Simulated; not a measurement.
# The gap of CaH2O2 (Portlandite): a ladder of methods and an error budget, part 2 of 3

Wanted: the gap of CaH2O2 (Portlandite) by functionals, hybrids and G0W0, carried to the basis limit, with what remains uncertain.

Density functionals, hybrids, G0W0, plane waves, PAW. Known limits of the many-body steps: not at the basis limit; coarse k mesh.

So far. Step 4 (HSE06): The gap stands +1.89 eV against PBEsol. Step 5 (PBE0): The gap stands +2.63 eV against PBEsol.

In doubt: masses and optical values from hybrid runs of this build are listed as unsure (step 11), which bears on the screening that GW takes from such a start.

### Step 6. Dielectric tensor

The response to a uniform field gives ε∞, a yardstick for the screening that GW builds on its mesh.

This step: dielectric response by perturbation theory, PBEsol, plane waves, PAW.

input.yaml reads:

```yaml
crystal:
  lattice:
    - [3.589, 0.0, 0.0]
    - [-1.7945, 3.1081651742, 0.0]
    - [0.0, 0.0, 4.911]
  atoms:
    - { symbol: Ca, position: [0.0, 0.0, 0.0] }
    - { symbol: H, position: [0.3333333333, 0.6666666667, 0.5697504016] }
    - { symbol: H, position: [0.6666666667, 0.3333333333, 0.4302495984] }
    - { symbol: O, position: [0.3333333333, 0.6666666667, 0.7682643583] }
    - { symbol: O, position: [0.6666666667, 0.3333333333, 0.2317356417] }
kpoints:
  mp_grid: { grid: [6, 6, 4] }
hamiltonian:
  xc: pbesol
scf:
  occupations: { method: fixed }
dielectric: {}
```

Launch:

```bash
dft run input.yaml --threads 3 --pin off --max-ram 92160MiB --backend cuda --events-out ev --progress --plain --runs-dir out --devices 1 --max-vram 13GiB
```

Numbers of over 12 decimals in the logs are rounded to 6 here.

The log of the run:

```text
GPUs: using 1 of 1 available (devices: 1).
[...]
GPU FFT provider: cuFFT
GPU libraries: cuBLAS 13.8.2, cuFFT 12.4.0, cuSOLVER 12.3.4
Crystal: 5 atoms, lattice volume = 54.783 Å³
Basis set: ecut = 420 eV, 1055 PW (Γ), exchange–correlation on 48×48×72 points (8 copies of the dense FFT grid, shifted against one another)
Bands: 17, of which v1, the nominal top of the filled ones, is band 12 counted from 1 (11 counted from 0)
Symmetry: 12 space group operations
k-points: 47 of 144 (irreducible under 2 space group operations, time reversal used)
[...]
GPU buffer pool allocated for 20736 grid points (all kernels)
[...]
SCF iter   1: F=—  HF=-2951.268026 eV  |F-HF|=—  |Δ(HF+E_count)|=         —  Δρ=1.07e-2  dr2=5.05e-2  ethr=1.77e-3  ⟨swp⟩=4.4  Hψ=3977  notcnv=0  defer=99
[...]
SCF iter   9: F=-2951.254921 eV  HF=-2951.254921 eV  |F-HF|=2.73e-12  |Δ(HF+E_count)|=  4.05e-11  Δρ=1.35e-7  dr2=5.90e-12  ethr=1.00e-12  ⟨swp⟩=9.3  Hψ=4514  notcnv=0
SCF 1 converged in 9 iterations: F = -2951.254921 eV  dr2 = 5.90e-12
[...]
the response reads at least the filled bands of the reference SCF and the lowest empty band at each k-point, and that SCF's band table does not vouch for those bands. The notice of the band table in this run's record says why
[...]
DFPT response loops at Γ: preconditioner auto → none (the input reference at scf.mixing.eps_inf says where Resta's filter doesn't serve); β = 0.50; Broyden in place of MSR1
[...]
SCF 1 converged in 4 iterations: F = -2951.261791 eV  dr2 = 2.79e-8
[...]
SCF converged after 9 iterations
Free energy (F): -2951.254921 eV
[...]
Internal energy: -2951.254921 eV  (E = F + TS)
E sigma→0 (E₀):  -2951.254921 eV
Fermi energy:    2.783482 eV
[...]
--- Band table (eV; the first three rows and the last of 47) ---
  k-point 0: bands = [... 8 lower, 1.6393, 1.6393, 2.7835, 2.7835, 6.8109, 10.3418, 10.7348, 10.7348, ... 1 higher]
  k-point 1: bands = [... 8 lower, 1.7048, 1.7048, 2.6948, 2.6948, 7.4546, 10.1414, 10.6531, 10.6531, ... 1 higher]
  k-point 2: bands = [... 8 lower, 1.7840, 1.7840, 2.5929, 2.5929, 8.3416, 9.9332, 10.5745, 10.5745, ... 1 higher]
  k-point 46: bands = [... 8 lower, 1.2597, 1.7383, 1.8751, 2.3742, 9.6152, 9.9318, 10.1144, 11.6844, ... 1 higher]
--- Dielectric response (ions clamped): 3 representative field directions + reference, inside a basis on a mesh of 144 k-points (Σ response iterations 18) ---
  ε∞ (high-frequency dielectric tensor):
        2.801503     0.000000     0.000000
        0.000000     2.801503    -0.000000
        0.000000    -0.000000     2.581922
  Born effective charges Z* (e; rows j = field, columns β = displacement):
    site 0:
         2.41156    0.00000    0.00000
         0.00000    2.41156   -0.00000
         0.00000   -0.00000    2.01552
    site 1:
         0.39500   -0.00000    0.00000
         0.00000    0.39500   -0.00000
[...]
site 2:
[...]
site 3:
[...]
-0.00000    0.00000   -1.30975
    site 4:
        -1.60078    0.00000   -0.00000
        -0.00000   -1.60078    0.00000
        -0.00000    0.00000   -1.30975
  Z* charge neutrality: 1.248e-3 e pre-enforcement
  solved inside a basis spanned on kpoints, on 6×6×4 k-points, its susceptibility summed on 10×10×6: ε∞ is read to err by 6.1e-3, Z* by 1.1e-2 e (field_mesh: kpoints solves on kpoints); Z* is corrected for what the basis lacks
```

The job ended after 19 s (1 × NVIDIA H100 80GB HBM3 (shared by 6 runs) with 3 threads of AMD EPYC 7R13 (Zen 3), shared host; peak memory 1.2 GiB; 26 s of CPU time).

Numbers from this step:

| Item | Value |
| --- | --- |
| stated error of ε∞ | 0.0061 |

One over ε∞ averages 0.37, above the quarter of exact exchange in PBE0, which should therefore fall short.

High-frequency dielectric tensor:

```
2.80 0.00 0.00
0.00 2.80 0.00
0.00 0.00 2.58
```

### Step 7. G0W0, 6×6×4 mesh, 57 empty bands, screening to 60 eV

G0W0 replaces the xc potential by the self-energy, built once from these orbitals. Only a window of levels is corrected, while the sums run over the empty bands that the input names.

This step: G0W0 on PBEsol, plane waves, PAW.

input.yaml: that of step 6 with these lines changed.

```diff
@@ -17,2 +17,7 @@
   occupations: { method: fixed }
-dielectric: {}
+gw:
+  n_empty_bands: 57
+  ecut_chi: 60
+  qp_bands: [v2, c2]
+  qp_kpoints: band_edges
+  screening: { model: contour_deformation }
```

The log of the run:

```text
GPUs: using 1 of 1 available (devices: 1).
[...]
GPU FFT provider: cuFFT
GPU libraries: cuBLAS 13.8.2, cuFFT 12.4.0, cuSOLVER 12.3.4
Crystal: 5 atoms, lattice volume = 54.783 Å³
Basis set: ecut = 420 eV, 1055 PW (Γ)
Bands: 17, of which v1, the nominal top of the filled ones, is band 12 counted from 1 (11 counted from 0)
Symmetry: 12 space group operations
[...]
k-points: 24 of 144
[...]
2    11      2.5929   -25.8983     4.7248   -19.9007  0.7770     1.2967     1.3202  root
[...]
22    11      1.6215   -24.2683     4.6134   -18.2646  0.7733     0.1990     0.2312  root
    22    12      2.3638   -25.5060     4.7017   -19.4765  0.7768     1.0095     1.0360  root
    22    13     10.0368    -6.5703    -4.0930   -12.8303  0.8313    12.2692    12.2038  root
    22    14     10.1842    -7.9052    -4.0379   -14.1874  0.8276    12.4963    12.4284  root
[key lines of the parts left out:]
SCF converged after 7 iterations
Free energy (F): -2951.254972 eV
Fermi energy:    2.783506 eV
```

Elapsed: 18 s, on 1 × NVIDIA H100 80GB HBM3 (shared by 6 runs) with 3 threads; peak memory 1 GiB; 17 s of CPU time.

This step gave:

| Property | Result |
| --- | --- |
| bands summed | 69 |
| RPA ε∞ on this mesh (eigenvalues) | 2.492, 2.704, 2.704 |
| plane waves in the screening matrix | 55 |
| G0W0 gap on the mesh | 6.343 eV |
| k of the valence top | 0, 0, 0 |
| k of the conduction bottom | 0, 0, 0 |
| starting gap on the mesh | 4.027 eV |
| least direct G0W0 gap on the computed points | 6.343 eV |

The gap on the mesh goes from 4.03 eV to 6.34 eV, a correction of +2.32 eV. Between the two edge states, bare exchange in place of the xc potential would open the gap by 10.32 eV, and correlation takes back 8.00 eV.

### Step 8. G0W0, 6×6×4 mesh, 163 empty bands, screening to 120 eV

Another rung: the empty bands reach about as high as the screening cutoff, so the two stay in balance.

input.yaml: that of step 7 with these lines changed.

```diff
@@ -18,4 +18,4 @@
 gw:
-  n_empty_bands: 57
-  ecut_chi: 60
+  n_empty_bands: 163
+  ecut_chi: 120
   qp_bands: [v2, c2]
```

The log of the run:

```text
GPUs: using 1 of 1 available (devices: 1).
[...]
GPU FFT provider: cuFFT
GPU libraries: cuBLAS 13.8.2, cuFFT 12.4.0, cuSOLVER 12.3.4
Crystal: 5 atoms, lattice volume = 54.783 Å³
Basis set: ecut = 420 eV, 1055 PW (Γ)
Bands: 17, of which v1, the nominal top of the filled ones, is band 12 counted from 1 (11 counted from 0)
Symmetry: 12 space group operations
[...]
k-points: 24 of 144
[...]
1    14     10.1415    -6.5831    -4.5638   -13.2978  0.8311    12.3531    12.2924  root
[...]
22    11      1.6215   -24.2683     4.3960   -18.2646  0.7671    -0.0304     0.0137  root
    22    12      2.3638   -25.5060     4.4684   -19.4765  0.7697     0.7652     0.8027  root
    22    13     10.0368    -6.5703    -4.2952   -12.8303  0.8300    12.0524    12.0016  root
    22    14     10.1842    -7.9052    -4.2652   -14.1874  0.8249    12.2529    12.2011  root
[key lines of the parts left out:]
SCF converged after 7 iterations
Free energy (F): -2951.254972 eV
Fermi energy:    2.783506 eV
```

The job ended after 37 s (1 × NVIDIA H100 80GB HBM3 (shared by 6 runs) with 3 threads; peak memory 1.2 GiB).

This step gave:

| Item | Value |
| --- | --- |
| bands summed | 175 |
| RPA ε∞ on this mesh (eigenvalues) | 2.467, 2.665, 2.665 |
| plane waves in the screening matrix | 183 |
| G0W0 gap on the mesh | 6.525 eV |
| k of the valence top | 0, 0, 0 |
| k of the conduction bottom | 0, 0, 0 |
| starting gap on the mesh | 4.027 eV |
| least direct G0W0 gap on the computed points | 6.525 eV |

Against the run with 6×6×4 mesh, 57 empty bands, screening to 60 eV, the gap moves by +0.18 eV.

### Step 9. G0W0, 6×6×4 mesh, 351 empty bands, screening to 200 eV

input.yaml: that of step 8 with these lines changed.

```diff
@@ -18,4 +18,4 @@
 gw:
-  n_empty_bands: 163
-  ecut_chi: 120
+  n_empty_bands: 351
+  ecut_chi: 200.0
   qp_bands: [v2, c2]
```

The log of the run:

```text
GPUs: using 1 of 1 available (devices: 1).
[...]
GPU FFT provider: cuFFT
GPU libraries: cuBLAS 13.8.2, cuFFT 12.4.0, cuSOLVER 12.3.4
Crystal: 5 atoms, lattice volume = 54.783 Å³
Basis set: ecut = 420 eV, 1055 PW (Γ)
Bands: 17, of which v1, the nominal top of the filled ones, is band 12 counted from 1 (11 counted from 0)
Symmetry: 12 space group operations
[...]
k-points: 24 of 144
[...]
GPU buffer pool allocated for 20736 grid points (all kernels)
[...]
SCF iter   1: F=—  HF=-2951.267982 eV  |F-HF|=—  |Δ(HF+E_count)|=         —  Δρ=1.08e-2  dr2=5.16e-2  ethr=1.77e-3  ⟨swp⟩=4.5  Hψ=2042  notcnv=0  defer=51
[...]
SCF iter   7: F=-2951.254972 eV  HF=-2951.254972 eV  |F-HF|=6.81e-9  |Δ(HF+E_count)|=   2.23e-7  Δρ=3.55e-6  dr2=4.00e-9  ethr=4.17e-10  ⟨swp⟩=9.5  Hψ=2398  notcnv=0
SCF 1 converged in 7 iterations: F = -2951.254972 eV  dr2 = 4.00e-9
[...]
G₀W₀ screening: q 1/24
[... further progress lines ...]
SCF converged after 7 iterations
Free energy (F): -2951.254972 eV
[...]
Internal energy: -2951.254972 eV  (E = F + TS)
E sigma→0 (E₀):  -2951.254972 eV
Fermi energy:    2.783506 eV
[...]
--- Band table (eV; the first three rows and the last of 24) ---
  k-point 0: bands = [... 8 lower, 1.6393, 1.6393, 2.7835, 2.7835, 6.8109, 10.3419, 10.7349, 10.7349, ... 1 higher]
  k-point 1: bands = [... 8 lower, 1.7048, 1.7048, 2.6948, 2.6948, 7.4546, 10.1415, 10.6532, 10.6532, ... 1 higher]
  k-point 2: bands = [... 8 lower, 1.7840, 1.7840, 2.5929, 2.5929, 8.3416, 9.9333, 10.5746, 10.5746, ... 1 higher]
  k-point 23: bands = [... 8 lower, 1.6988, 1.6988, 1.7462, 1.9544, 10.6821, 10.6821, 10.9978, 11.6981, ... 1 higher]
[...]
0    11      2.7835   -26.1358     4.2144   -20.2274  0.7668     1.0476     1.0896  root
     0    12      2.7835   -26.1358     4.2144   -20.2274  0.7668     1.0476     1.0896  root
     0    13      6.8109    -6.1677    -3.4315   -10.5755  0.8497     7.7945     7.7873  root
     0    14     10.3419    -7.7846    -4.9436   -15.0079  0.8215    12.6952    12.6214  root
     1    11      2.6948   -26.0197     4.2356   -20.0736  0.7663     0.9406     0.9843  root
     1    12      2.6948   -26.0197     4.2356   -20.0736  0.7663     0.9406     0.9843  root
     1    13      7.4546    -6.5493    -3.4926   -11.0696  0.8445     8.4911     8.4824  root
     1    14     10.1415    -6.5831    -4.6697   -13.2978  0.8302    12.2402    12.1865  root
     2    11      2.5929   -25.8983     4.2653   -19.9007  0.7655     0.8147     0.8606  root
     2    12      2.5929   -25.8983     4.2653   -19.9007  0.7655     0.8147     0.8606  root
     2    13      8.3416    -6.7823    -3.6201   -11.5083  0.8365     9.4592     9.4475  root
     2    14      9.9333    -6.0116    -4.4891   -12.3861  0.8354    11.8615    11.8187  root
     3    11      2.1915   -24.5800     4.0798   -18.7726  0.7676     0.4162     0.4640  root
     3    12      2.6592   -25.9271     4.2142   -20.0104  0.7665     0.9134     0.9568  root
     3    13      7.5725    -7.3246    -3.3662   -11.7317  0.8403     8.6223     8.6135  root
     3    14      9.8219    -6.7645    -4.4100   -13.0797  0.8340    11.7688    11.7271  root
     4    11      2.3265   -25.1581     4.1548   -19.2716  0.7669     0.5478     0.5949  root
     4    12      2.4777   -25.6379     4.2392   -19.6648  0.7657     0.6972     0.7439  root
     4    13      8.0226    -7.1213    -3.4909   -11.7035  0.8384     9.1245     9.1140  root
     4    14      9.7304    -6.5137    -4.4931   -12.9694  0.8351    11.7380    11.6931  root
     5    11      2.3000   -25.3942     4.2344   -19.4068  0.7655     0.4980     0.5470  root
     5    12      2.5153   -25.7637     4.2545   -19.7731  0.7656     0.7326     0.7792  root
     5    13      8.5179    -6.7063    -3.6907   -11.5916  0.8369     9.7264     9.7125  root
     5    14     10.1016    -6.8195    -4.7543   -13.7319  0.8298    12.3200    12.2596  root
[...]
21    11      1.5407   -24.0144     4.1982   -18.0078  0.7638    -0.3262    -0.2676  root
    21    12      2.5782   -25.9301     4.2563   -19.9291  0.7664     0.7868     0.8334  root
    21    13      9.5701    -6.3770    -4.2247   -12.3518  0.8332    11.3564    11.3201  root
    21    14      9.8568    -7.8251    -4.2059   -13.8082  0.8265    11.6703    11.6340  root
    22    11      1.6215   -24.2683     4.2087   -18.2646  0.7637    -0.2304    -0.1736  root
    22    12      2.3638   -25.5060     4.2575   -19.4765  0.7659     0.5417     0.5917  root
    22    13     10.0368    -6.5703    -4.3984   -12.8303  0.8292    11.9430    11.8984  root
    22    14     10.1842    -7.9052    -4.3911   -14.1874  0.8236    12.1196    12.0753  root
```

Run time: 59 s. Hardware: 1 × NVIDIA H100 80GB HBM3 (shared by 6 runs) with 3 threads; peak memory 1.7 GiB.

Numbers from this step:

```
bands summed                                 : 363
RPA ε∞ on this mesh (eigenvalues)            : 2.458, 2.661, 2.661
plane waves in the screening matrix          : 329
q-points in the mesh                         : 144
G0W0 gap on the mesh                         : 6.698 eV
k of the valence top                         : 0, 0, 0
k of the conduction bottom                   : 0, 0, 0
starting gap on the mesh                     : 4.027 eV
Z at the valence top                         : 0.7668
Z at the conduction bottom                   : 0.8497
least direct G0W0 gap on the computed points : 6.698 eV
```

Against the run with 6×6×4 mesh, 163 empty bands, screening to 120 eV, the gap moves by +0.17 eV.

Limits: finite bands, cutoff and mesh. v1 is the top filled band, c1 the lowest empty one. Levels before and after the correction, in eV, zero at the valence-band top of each column:

```tsv
	conduction bottom	valence top
Kohn-Sham	4.03	0.00
G0W0	6.70	0.00
```

```tsv
	level	occupation	energy (eV)
Kohn-Sham	Γ v2-v1	2	0.000
Kohn-Sham	Γ c1	0	4.027
Kohn-Sham	Γ c2	0	7.558
G0W0	Γ v2-v1	2	0.000
G0W0	Γ c1	0	6.698
G0W0	Γ c2	0	11.532
```

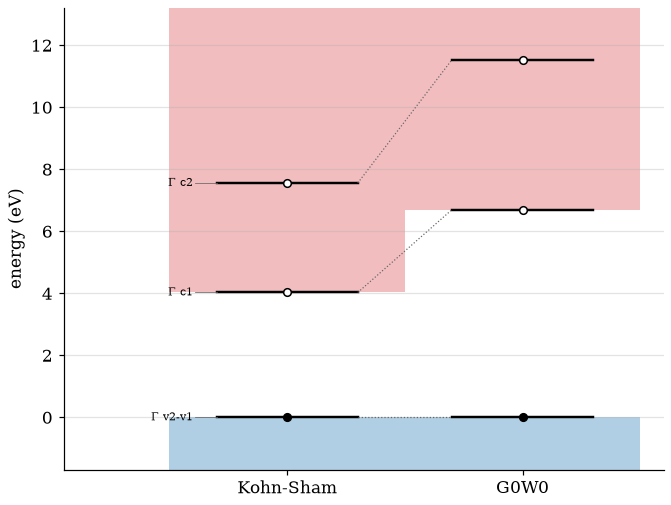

Levels before and after the correction. Shaded: valence and conduction bands. Filled marks are occupied levels, open marks empty ones.

How the two edges are built up, in eV (the quasiparticle level is the starting level plus Σx plus Σc less Vxc):

```tsv
run	edge	start	Σx	Σc	Vxc	Z	QP
69 bands	valence top	2.78	-26.14	4.69	-20.23	0.78	1.57
69 bands	conduction bottom	6.81	-6.17	-3.31	-10.58	0.85	7.91
175 bands	valence top	2.78	-26.14	4.44	-20.23	0.77	1.32
175 bands	conduction bottom	6.81	-6.17	-3.37	-10.58	0.85	7.84
363 bands	valence top	2.78	-26.14	4.21	-20.23	0.77	1.09
363 bands	conduction bottom	6.81	-6.17	-3.43	-10.58	0.85	7.79
```

### Step 10. G0W0@PBEsol, 6×6×2 mesh, 163 empty bands, screening to 120 eV

Only the mesh changes. It samples the long-range screening, which converges on its own terms. Bands and cutoff differ from the step before, so it is read against an earlier run that matches them.

input.yaml: that of step 9 with these lines changed.

```diff
@@ -12,3 +12,3 @@
 kpoints:
-  mp_grid: { grid: [6, 6, 4] }
+  mp_grid: { grid: [6, 6, 2] }
 hamiltonian:
@@ -18,4 +18,4 @@
 gw:
-  n_empty_bands: 351
-  ecut_chi: 200.0
+  n_empty_bands: 163
+  ecut_chi: 120
   qp_bands: [v2, c2]
```

The log of the run:

```text
GPUs: using 1 of 1 available (devices: 1).
[...]
GPU FFT provider: cuFFT
GPU libraries: cuBLAS 13.8.2, cuFFT 12.4.0, cuSOLVER 12.3.4
Crystal: 5 atoms, lattice volume = 54.783 Å³
Basis set: ecut = 420 eV, 1055 PW (Γ)
Bands: 17, of which v1, the nominal top of the filled ones, is band 12 counted from 1 (11 counted from 0)
Symmetry: 12 space group operations
[...]
k-points: 14 of 72
[...]
1    14      9.9332    -6.0018    -4.4108   -12.3860  0.8358    11.9541    11.9066  root
[...]
12    11      1.5405   -24.0189     4.3869   -18.0079  0.7667    -0.1301    -0.0836  root
    12    12      2.5779   -25.9296     4.4790   -19.9291  0.7700     1.0220     1.0564  root
    12    13      9.5700    -6.3717    -4.1396   -12.3518  0.8332    11.4526    11.4106  root
    12    14      9.8566    -7.8213    -4.0936   -13.8083  0.8273    11.7931    11.7500  root
[key lines of the parts left out:]
SCF converged after 7 iterations
Free energy (F): -2951.255661 eV
Fermi energy:    2.783227 eV
```

Wall time 16 s (1 × NVIDIA H100 80GB HBM3 (shared by 6 runs) with 3 threads); peak memory 1.1 GiB; 25 s of CPU time.

Numbers from this step:

```
bands summed                                 : 175
RPA ε∞ on this mesh (eigenvalues)            : 2.457, 2.673, 2.673
plane waves in the screening matrix          : 183
G0W0 gap on the mesh                         : 6.513 eV
k of the valence top                         : 0, 0, 0
k of the conduction bottom                   : 0, 0, 0
starting gap on the mesh                     : 4.028 eV
least direct G0W0 gap on the computed points : 6.513 eV
```

Against the run with 6×6×4 mesh, 163 empty bands, screening to 120 eV, the gap moves by −0.012 eV.

### Step 11. G0W0@HSE06, 6×6×4 mesh, 163 empty bands, screening to 120 eV

The same correction from a different start measures what one shot leaves open.

This step: G0W0 on HSE06, plane waves, PAW.

input.yaml: that of step 10 with these lines changed.

```diff
@@ -12,5 +12,5 @@
 kpoints:
-  mp_grid: { grid: [6, 6, 2] }
+  mp_grid: { grid: [6, 6, 4] }
 hamiltonian:
-  xc: pbesol
+  xc: hse06
 scf:
```

The log of the run:

```text
GPUs: using 1 of 1 available (devices: 1).
[...]
GPU FFT provider: cuFFT
GPU libraries: cuBLAS 13.8.2, cuFFT 12.4.0, cuSOLVER 12.3.4
Crystal: 5 atoms, lattice volume = 54.783 Å³
Basis set: ecut = 420 eV, 1055 PW (Γ)
Bands: 17, of which v1, the nominal top of the filled ones, is band 12 counted from 1 (11 counted from 0)
Symmetry: 12 space group operations
[...]
k-points: 24 of 144
[...]
1    13      8.2155    -6.0514    -3.1106    -9.9934  0.8767     9.0505     9.0469  root
     1    14     11.1293    -5.7884    -3.8063   -11.0955  0.8696    12.6458    12.6302  root
[...]
22    11      0.4516   -24.6580     3.7840   -19.9372  0.8103    -0.4937    -0.4852  root
    22    12      1.1872   -25.7034     3.8415   -21.0041  0.8116     0.3228     0.3294  root
    22    13     10.9768    -5.9138    -3.6055   -10.9061  0.8680    12.3771    12.3635  root
    22    14     11.1623    -7.2862    -3.6544   -12.4513  0.8623    12.6887    12.6729  root
[key lines of the parts left out:]
Free energy (F): -2988.479013 eV
Fermi energy:    1.627068 eV
```

The job ended after 55 s (1 × NVIDIA H100 80GB HBM3 (shared by 6 runs) with 3 threads; peak memory 1.5 GiB).

Numbers from this step:

- bands summed: 175
- RPA ε∞ on this mesh (eigenvalues): 2.138, 2.219, 2.219
- plane waves in the screening matrix: 183
- G0W0 gap on the mesh: 7.459 eV
- k of the valence top: 0, 0, 0
- k of the conduction bottom: 0, 0, 0
- starting gap on the mesh: 5.922 eV
- least direct G0W0 gap on the computed points: 7.459 eV

Against the run with 6×6×4 mesh, 163 empty bands, screening to 120 eV on PBEsol, the gap moves by +0.93 eV, while the start moved by +1.89 eV.

[end of part 2 of 3]

[Paths, hosts, dates, memory and timing lines, banners, echoed tables and standing remarks are left out of the program output.]

[Logs are printed without paths, hosts, clocks, repeated set-up lines and the standing remarks that a program may print on its own settings, such as how far it seeks lower states.]

[Runs of the session that timed out or met a known fault of the program may be left out.]

[Cells called generated may have been cut or substituted from an entry of the Crystallography Open Database or the Materials Project.]

[Hosts, paths, dates, database ids (printed as entryN), source tags and the programs' standing remarks are cut or masked in the printed files.]
